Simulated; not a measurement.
**Field-gradient calculation of NbN**

The run: field-gradient calculation of NbN (2 atoms in the cell). Method and program: DFT, PBEsol, plane waves, PAW, spin-polarised.

The structure derives from an entry of the Crystallography Open Database. Figures and captions count atoms from 1; the log counts them from 0 in places.

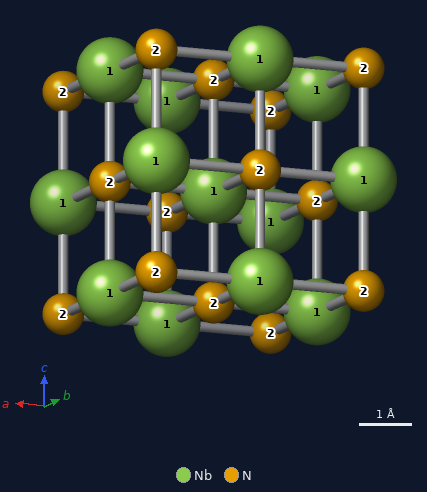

Figure 1. The structure as given in the input (ball-and-stick view of the cell 4 times as large as that of the calculation, set on its symmetry axes, seen at an oblique angle; atoms are numbered from 1 in the order of the input). Near neighbours in the crystal (not all of them lie inside the picture): Nb has 6 N at 2.19 Å; N has 6 Nb at 2.19 Å.

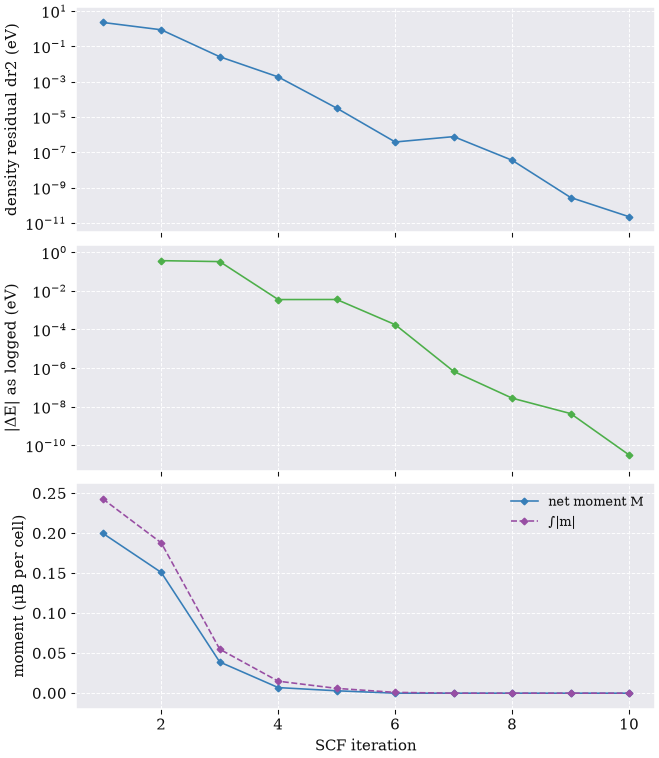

Figure 2. Convergence of the self-consistent field: density residual dr2, size of the energy change and magnetic moment against the SCF iteration. The residual comes down, with one marked jump up, by a factor of about 2, at step 7. The net moment goes from 0.2 to 0.0 μB per cell, and ∫|m| falls to zero.

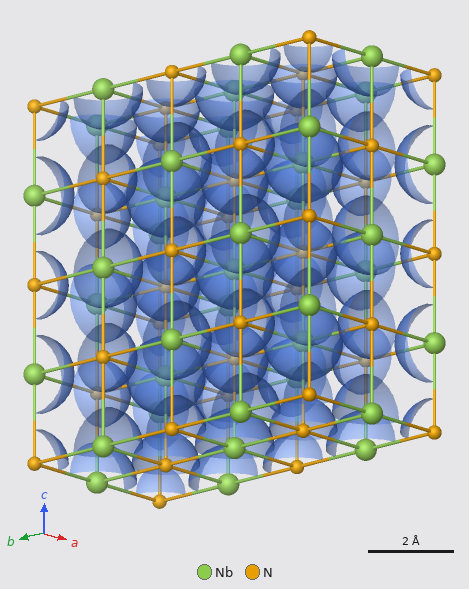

Figure 3. Isosurface of the valence charge density (pseudo) at 0.8 e/Å³ (blue), seen at an oblique angle. Sticks mark near contacts. The outline is the cell set on symmetry axes. At this value the density breaks into separate islands; it holds about 70 % of the electrons treated as valence (semicore included). It is pinched off along the Nb–N (2.19 Å) contacts. On the grid the lowest density along these lines, outside the cores, is 0.55 e/Å³ (Nb–N, 2.19 Å). In a PAW calculation such maps are meaningful between the atoms, not at the nuclei.

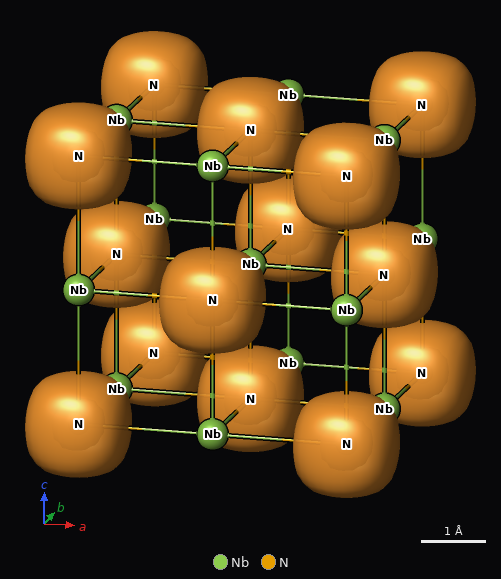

Figure 4. Isosurface of the ELF at 0.65 (orange), seen slightly off an axis. Core shells and regions of very low density are left out. Sticks mark near contacts. The outline is the cell set on symmetry axes. Profiles from the grid: Nb–N (2.19 Å): the ELF is about 0.15 at the midpoint; no shared pair; the contact is polar.

The input that produced these results follows, with the program's output.

## Input file
```yaml
crystal:
  lattice:
    - [0.0, 2.1945, 2.1945]
    - [2.1945, 0.0, 2.1945]
    - [2.1945, 2.1945, 0.0]
  atoms:
    - { symbol: Nb, position: [0.5, 0.5, 0.5], spin: 2.0 }
    - { symbol: "N", position: [0.0, 0.0, 0.0] }
magnetization:
  spin_polarized: true
kpoints:
  mp_grid: { grid: [18, 18, 18] }
scf:
  occupations: { method: fermi_dirac, width: 0.05 }
hamiltonian:
  xc: pbesol
  pseudopotentials: { kind: paw, frozen_core: stored }
output:
  forces: true
  stress: true
  populations: true
  efg: { quadrupole_moments_barn: { Nb: -0.32, "N": 0.02044 } }
  write_density: true
  write_potential: true
  elf: true
  volumetric_format: npy
```

Launch command:
```bash
dft run input.yaml --threads 1 --pin off --max-ram 3072MiB --backend cpu --events-out ev --progress --plain --runs-dir out
```

## What the program printed
```
Warning: [file] the record states the generating functional pbe (its physics header spells it `PBE`), which answers neither for hamiltonian.xc's functional nor for the pbesol family's, and the run keeps its frozen core as the file was made (hamiltonian.pseudopotentials.frozen_core says where one is remade) — results may be inconsistent (PPs are generated against a specific XC)
Warning: [file] the record states the generating functional pbe (its physics header spells it `PBE`), which answers neither for hamiltonian.xc's functional nor for the pbesol family's, and the run keeps its frozen core as the file was made (hamiltonian.pseudopotentials.frozen_core says where one is remade) — results may be inconsistent (PPs are generated against a specific XC)
Nb: output.efg is read without spin–orbit coupling, which moves field gradients at and beside such atoms by some per cent and up to a factor of two; PAW files take it under magnetization.noncollinear and magnetization.spin_orbit
Engine: dft, x86_64-unknown-linux-gnu
Pseudopotentials: kind: paw
Pseudopotential: Nb, paw, valence charge 13, recommended cutoff 420 eV (normal), Nb.paw
Pseudopotential: N, paw, valence charge 5, recommended cutoff 420 eV (normal), N.paw
Functional definition: PBEsol
  exchange = pbesol_x
  correlation = pbesol_c
Crystal: 2 atoms, lattice volume = 21.137 Å³
Basis set: ecut = 420 eV, 411 PW (Γ), exchange–correlation on 48×48×48 points (8 copies of the dense FFT grid, shifted against one another)
Bands: 14, of which v1, the nominal top of the filled ones, is band 9 counted from 1 (8 counted from 0)
Symmetry: 48 space group operations
Space group: Fm-3m (ITA 225), of the structure as read, at distance tolerance 2.8e-5 Å
Magnetic group: BNS 225.116 (UNI 1618), of the structure as read, at distance tolerance 2.8e-5 Å
k-points: 195 of 5832
Non-local potential: Nb, projectors of the file, l = 0: 3, l = 1: 2, l = 2: 2, l = 3: 1
Non-local potential: N, projectors of the file, l = 0: 2, l = 1: 2, l = 2: 1
PAW form: soft (Blöchl's): semilocal exchange-correlation on the pseudo side does not see the compensation charge
PAW frozen core: Nb, as the file was generated: the input asks for it (`frozen_core: stored`)
PAW frozen core: N, as the file was generated: the input asks for it (`frozen_core: stored`)
PAW one-centre angular grid: Nb, 590 points (default); XC on 64 Gauss nodes
PAW one-centre angular grid: N, 110 points (default); XC on 64 Gauss nodes
Initial density: superposition of atomic densities (chi_scale 0.1, normalization cell, long waves kept (reshape's long-wave potential 0.00 eV rms))
Starting moments: Σ|m| = 2 μB on 1 of 2 sites
Initial wavefunctions: pseudopotential atomic-orbital guess
Functional: x = pbesol(κ = 0.804, μ = 0.12345679012345678), c = pbesol(β = 0.046)
SCF iter   1: F=—  HF=-4876.944961 eV  |F-HF|=—  |Δ(HF+E_count)|=         —  Δρ=8.54e-2 (↑8.54e-2 ↓5.23e-2)  dr2=2.23e0  dr2_m=5.92e-1  M=0.200 μB ∫|m|=0.243 μB  β_m=0.30  ethr=3.10e-3  ⟨swp⟩=5.1  Hψ=26667  notcnv=0
Mixer restart at iter 1: flushing history
preconditioner: auto → none  [metal: Δε(μ)=0.006 eV  Ē_g=20.511 eV  σ=0.050 eV  W_gap=0.03  n_scr=8 (ndim 8)  ℏωp=32.3 eV  f_vac=0.000  D(μ)=0.89/eV (n_scr^D=8)  sad-step TF]
SCF iter   2: F=—  HF=-4876.577995 eV  |F-HF|=—  |Δ(HF+E_count)|=   3.67e-1  Δρ=5.95e-2 (↑5.95e-2 ↓3.59e-2)  dr2=8.57e-1  dr2_m=3.10e-1  M=0.151 μB ∫|m|=0.188 μB  β_m=0.57  ethr=3.10e-3  ⟨swp⟩=2.0  Hψ=10289  notcnv=0  defer=190
SCF iter   3: F=—  HF=-4876.249739 eV  |F-HF|=—  |Δ(HF+E_count)|=   3.28e-1  Δρ=1.11e-2 (↑1.11e-2 ↓7.71e-3)  dr2=2.55e-2  dr2_m=1.11e-2  M=0.039 μB ∫|m|=0.055 μB  β_m=0.61  ethr=3.10e-3  ⟨swp⟩=2.6  Hψ=9689  notcnv=0  defer=190
SCF iter   4: F=—  HF=-4876.246188 eV  |F-HF|=—  |Δ(HF+E_count)|=   3.55e-3  Δρ=2.48e-3 (↑1.42e-3 ↓2.48e-3)  dr2=1.84e-3  dr2_m=2.80e-4  M=0.007 μB ∫|m|=0.015 μB  β_m=0.68  ethr=1.42e-4  ⟨swp⟩=2.1  Hψ=9884  notcnv=0  defer=175
SCF iter   5: F=—  HF=-4876.249766 eV  |F-HF|=—  |Δ(HF+E_count)|=   3.58e-3  Δρ=6.66e-4 (↑3.94e-4 ↓6.66e-4)  dr2=3.16e-5  dr2_m=4.80e-5  M=0.003 μB ∫|m|=0.006 μB  β_m=0.84  ethr=1.02e-5  ⟨swp⟩=2.3  Hψ=8487  notcnv=0  defer=175
SCF iter   6: F=—  HF=-4876.249943 eV  |F-HF|=—  |Δ(HF+E_count)|=   1.78e-4  Δρ=1.01e-4 (↑1.01e-4 ↓7.33e-5)  dr2=3.84e-7  dr2_m=1.34e-6  M=0.000 μB ∫|m|=0.001 μB  β_m=0.92  ethr=1.76e-7  ⟨swp⟩=2.0  Hψ=8826  notcnv=0  defer=178
SCF iter   7: F=—  HF=-4876.249944 eV  |F-HF|=—  |Δ(HF+E_count)|=   6.77e-7  Δρ=3.52e-5 (↑3.52e-5 ↓2.03e-5)  dr2=7.73e-7  dr2_m=2.03e-8  M=-0.000 μB ∫|m|=0.000 μB  β_m=0.88  ethr=2.13e-9  ⟨swp⟩=2.2  Hψ=9206  notcnv=0  defer=178
SCF iter   8: F=—  HF=-4876.249944 eV  |F-HF|=—  |Δ(HF+E_count)|=   2.78e-8  Δρ=9.51e-6 (↑5.14e-6 ↓9.51e-6)  dr2=3.54e-8  dr2_m=4.37e-9  M=-0.000 μB ∫|m|=0.000 μB  β_m=0.87  ethr=2.13e-9  ⟨swp⟩=2.0  Hψ=8309  notcnv=0  defer=178
SCF iter   9: F=—  HF=-4876.249944 eV  |F-HF|=—  |Δ(HF+E_count)|=   4.42e-9  Δρ=1.21e-6 (↑8.48e-7 ↓1.21e-6)  dr2=2.77e-10  dr2_m=1.52e-10  M=-0.000 μB ∫|m|=0.000 μB  β_m=0.94  ethr=1.97e-10  ⟨swp⟩=2.3  Hψ=7323  notcnv=0  defer=178
SCF iter  10: F=-4876.249944 eV  HF=-4876.249944 eV  |F-HF|=2.09e-11  |Δ(HF+E_count)|=  3.18e-11  Δρ=2.14e-7 (↑1.20e-7 ↓2.14e-7)  dr2=2.26e-11  dr2_m=1.50e-12  M=-0.000 μB ∫|m|=0.000 μB  ethr=1.54e-12  ⟨swp⟩=5.7  Hψ=25963  notcnv=0
SCF 1 converged in 10 iterations: F = -4876.249944 eV  dr2 = 2.26e-11
  greatest PAW one-centre occupation: 0.998 electrons in one spin orbital (limit 2), on the Nb atom at site 0 (counted from 0), in its partial waves of l = 0
WARN: the starting moments were not kept: the SCF closed with an absolute magnetisation of 7.9e-7 μB, where they sum to 2 μB in size (1 site). That is at most 0.1 of that sum. Measured as dr2_m measures the in/out step, that magnetisation stands 2.7e-13 eV from none, at or under the dr2_threshold of 1.0e-7 eV: it is no larger than a step whose dr2_m would equal this threshold. The system may hold no moment; this SCF shows only that its start led to no more than that. To try another start: raise the starting moments (crystal.atoms[].spin, magnetization.per_species, magnetization.initial_magnetization, or on a non-collinear deck that types none of these the spinor_matrix: blocks that start its atoms; where the total moment is fixed, keep their sum and leave initial_magnetization as it is; typed ones take the place of any that the run laid by itself, positive ones on a crystal's lanthanoids without a Hubbard term where scf.initial_density.shell_occupations: [] is typed) or, if the notice of its spin-set hold's release reads "site moments contracting" or "site moments show no strong build", lengthen the hold (scf.mixing.spin_hold: { on: { confirm: 4 } }). Each may lead to a state that holds a moment. A second SCF, from the converged charge density, with the starting moments and any scf.initial_density.shell_occupations laid on it anew, would have followed, and was not run: the deck does not ask for one (magnetization.retry_lost_moments is false, the default). To let it run, set magnetization.retry_lost_moments: true and run the deck again, where that key's refused combinations let it; where memory then withholds it, that run's warning says so.
SCF converged after 10 iterations
Magnetization: -0.0000 μB (9.0000 up, 9.0000 down)
Absolute magnetization: 0.0000 μB (∫|ρ↑−ρ↓|, with the PAW one-centre terms)
Spin contamination: 0.0000 ħ² per cell (⟨S²⟩ above its minimum at these occupations)
Per-site moments (μB) at R_I (Å): [(-2.1007625912969358e-7, 0.90523125), (-3.511240519205707e-7, 0.90523125)]
Free energy (F): -4876.249944 eV
Harris-Foulkes:  -4876.249944 eV  (|F-HF|=2.09e-11)
Internal energy: -4876.242194 eV  (E = F + TS)
E sigma→0 (E₀):  -4876.246069 eV
Entropy (-TS):   -0.007750 eV (-3.875 meV/atom)
Fermi energy:    20.545079 eV
--- Per-component energies (eV) ---
  E_band       = -10.354415
  E_kinetic    = 528.193747
  E_local      = -717.836480  (includes V_loc(G=0)·N_el)
  E_nonlocal   = 163.196213
  E_hartree    = 216.890854
  E_xc         = -235.621802
  E_vxc        = -290.729512  (∫ρ·V_xc dr)
  E_paw        = -3139.576435  (= ΣΔE_a)
  E_vpaw       = -126.960163  (= ΣTr[D̂ρ^β])
  E_aug_tail   = 0.000099  (compensation charges beyond the density's cutoff)
  E_ewald      = -1691.488391
  E_smearing   = -0.007750  (= −TS)
  E_closure    = 0.000000  (closes the sum)
  Σ components = -4876.249944   (vs F -4876.249944, Δ=0.00e0)
--- Forces (eV/Å), atoms counted from 1 ---
  atom   1  Nb     0.00000000    -0.00000000    -0.00000000
  atom   2  N     -0.00000000     0.00000000    -0.00000000
  max |Σ_I F_I| component: 3.84e-29 eV/Å
--- Stress (GPa, compression-positive) ---
       -1.865778      -0.000000      -0.000000
        0.000000      -1.865778       0.000000
        0.000000      -0.000000      -1.865778
  P = ⅓ Tr σ = -1.8658 GPa (-18.658 kbar)
--- PAW observables at the nuclei: V_zz in 10²¹ V/m², potentials from the cell's mean, atoms counted from 1 ---
  atom   1  Nb V_zz =    +0.000000   η = 0.0000   by run symmetry: forbidden   C_q = -0.0000 MHz
            electrostatic potential = -6145.499514 V   contact ρ = 540026.169058 e/Å³   contact ρ_s (e/Å³): all electrons +0.000007, valence +0.000007
  atom   2  N  V_zz =    -0.000000   η = 0.0000   by run symmetry: forbidden   C_q = -0.0000 MHz
            electrostatic potential = -525.828025 V   contact ρ = 1404.338247 e/Å³   contact ρ_s (e/Å³): all electrons -0.000003, valence -0.000004
--- Band table (eV; the first three rows and the last of 390) ---
  k-point 0 ↑: bands = ["-35.7218", "-11.4111", "-11.4111", "-11.4111", "2.9524", "17.2022", "17.2022", "17.2022", "18.5012", "18.5012", "18.5012", "20.3717", "20.3717", "23.7733"]
  k-point 1 ↑: bands = ["-35.7176", "-11.4469", "-11.4140", "-11.4140", "3.0219", "16.8044", "16.8967", "16.8967", "18.6254", "18.6254", "18.7244", "20.7045", "20.7045", "23.9612"]
  k-point 2 ↑: bands = ["-35.7056", "-11.5487", "-11.4222", "-11.4222", "3.2233", "15.9958", "16.2679", "16.2679", "18.8993", "18.8993", "19.0780", "21.5067", "21.5067", "24.4649"]
  k-point 194 ↓: bands = ["-35.5353", "-12.0861", "-11.9909", "-11.8011", "4.2984", "13.8807", "14.5055", "14.5065", "19.8787", "20.9754", "23.3985", "24.0089", "25.1237", "31.8814"]
--- Löwdin populations: 2 sites ---
  site symbol       q [e]    m [muB]
     0     Nb     12.3247    -0.0000
     1      N      5.6067    -0.0000
  spilling = 0.003813 (of n_electrons = 18.000000)
```

## File populations.tsv
```
# site	symbol	l	j	q_up	q_dn
# orbitals = lowdin
# n_electrons = 18.000000
# spilling = 0.003813
0	Nb	0_4S	-	0.952717	0.952717
0	Nb	0_5S	-	0.225862	0.225862
0	Nb	1_4P	-	2.990721	2.990721
0	Nb	2_4D	-	1.993050	1.993050
1	N	0_2S	-	0.726791	0.726791
1	N	1_2P	-	2.076538	2.076538
```

## File rho_z.tsv
```
# z_ang	rho[e/angstrom^3]	rho_spin[e/angstrom^3]
# format = dft-planar-average/11
# lattice	0.000000000	2.194500000	2.194500000
# lattice	2.194500000	0.000000000	2.194500000
# lattice	2.194500000	2.194500000	0.000000000
# sites	2
# site	41	2.194500000	2.194500000	2.194500000
# site	7	0.000000000	0.000000000	0.000000000
0.000000	7.500184e-1	-1.760827e-7
0.129312	7.406555e-1	-1.706963e-7
0.258624	7.133843e-1	-1.543657e-7
0.387936	6.754154e-1	-1.286504e-7
0.517249	6.460705e-1	-9.876789e-8
0.646561	6.507374e-1	-7.084092e-8
0.775873	7.054336e-1	-4.851134e-8
0.905185	8.061060e-1	-3.438121e-8
1.034497	9.303815e-1	-3.329536e-8
1.163809	1.048566e0	-5.004848e-8
1.293122	1.137315e0	-8.155087e-8
1.422434	1.188121e0	-1.131619e-7
1.551746	1.204014e0	-1.264934e-7
1.681058	1.188121e0	-1.131619e-7
1.810370	1.137315e0	-8.155087e-8
1.939682	1.048566e0	-5.004848e-8
2.068994	9.303815e-1	-3.329536e-8
2.198307	8.061060e-1	-3.438121e-8
2.327619	7.054336e-1	-4.851134e-8
2.456931	6.507374e-1	-7.084092e-8
2.586243	6.460705e-1	-9.876789e-8
2.715555	6.754154e-1	-1.286504e-7
2.844867	7.133843e-1	-1.543657e-7
2.974180	7.406555e-1	-1.706963e-7
```

## File v_z.tsv
```
# z_ang	v_es[eV]	v_tot_up[eV]	v_tot_dn[eV]
# format = dft-planar-average/11
# xc	pbesol
# density_cutoff_ev	1680
# datasets	Nb=:simpson_from_first_knot:soft	N=:simpson_from_first_knot:soft
# lattice	0.000000000	2.194500000	2.194500000
# lattice	2.194500000	0.000000000	2.194500000
# lattice	2.194500000	2.194500000	0.000000000
# sites	2
# site	41	2.194500000	2.194500000	2.194500000
# site	7	0.000000000	0.000000000	0.000000000
0.000000	1.014727e1	-2.812441e0	-2.812442e0
0.129312	1.028959e1	-2.653105e0	-2.653106e0
0.258624	1.063850e1	-2.272837e0	-2.272838e0
0.387936	1.095199e1	-1.954276e0	-1.954277e0
0.517249	1.091250e1	-2.043634e0	-2.043635e0
0.646561	1.026799e1	-2.800431e0	-2.800431e0
0.775873	8.900913e0	-4.342353e0	-4.342354e0
0.905185	6.857908e0	-6.618520e0	-6.618520e0
1.034497	4.441429e0	-9.304644e0	-9.304644e0
1.163809	2.156690e0	-1.185312e1	-1.185312e1
1.293122	3.394921e-1	-1.388175e1	-1.388175e1
1.422434	-8.369480e-1	-1.518821e1	-1.518821e1
1.551746	-1.242110e0	-1.563605e1	-1.563605e1
1.681058	-8.369480e-1	-1.518821e1	-1.518821e1
1.810370	3.394921e-1	-1.388175e1	-1.388175e1
1.939682	2.156690e0	-1.185312e1	-1.185312e1
2.068994	4.441429e0	-9.304644e0	-9.304644e0
2.198307	6.857908e0	-6.618520e0	-6.618520e0
2.327619	8.900913e0	-4.342353e0	-4.342354e0
2.456931	1.026799e1	-2.800431e0	-2.800431e0
2.586243	1.091250e1	-2.043634e0	-2.043635e0
2.715555	1.095199e1	-1.954276e0	-1.954277e0
2.844867	1.063850e1	-2.272837e0	-2.272838e0
2.974180	1.028959e1	-2.653105e0	-2.653106e0
```

## Results in brief

| quantity | value |
| --- | --- |
| outcome | converged |
| space group (tolerance 0.01 Å) | Fm-3m (225) |
| electrons treated | 18 |
| free energy | −4876.2499 eV |
| Fermi energy | 20.545 eV |
| net moment of the cell | 0.00 μB |
| integrated absolute moment | 0.00 μB |
| pressure | −1.87 GPa |
| field gradient V_zz (10²¹ V/m²) | zero at all sites |
| largest force (length of the vector), held atoms and coordinates included | under 0.001 eV/Å |
| hardware | 1 thread of Intel Xeon @ 2.50GHz (Skylake/Cascade Lake), 189 GiB of memory available, shared host |
| wall time | 28 s |
| peak memory | 0.47 GiB |

## Remarks

Settings chosen away from the usual ones: hamiltonian.xc = "pbesol". Warnings of the run: the field gradients leave out spin–orbit coupling; the PAW datasets were made with another functional; some starting moments were not kept.
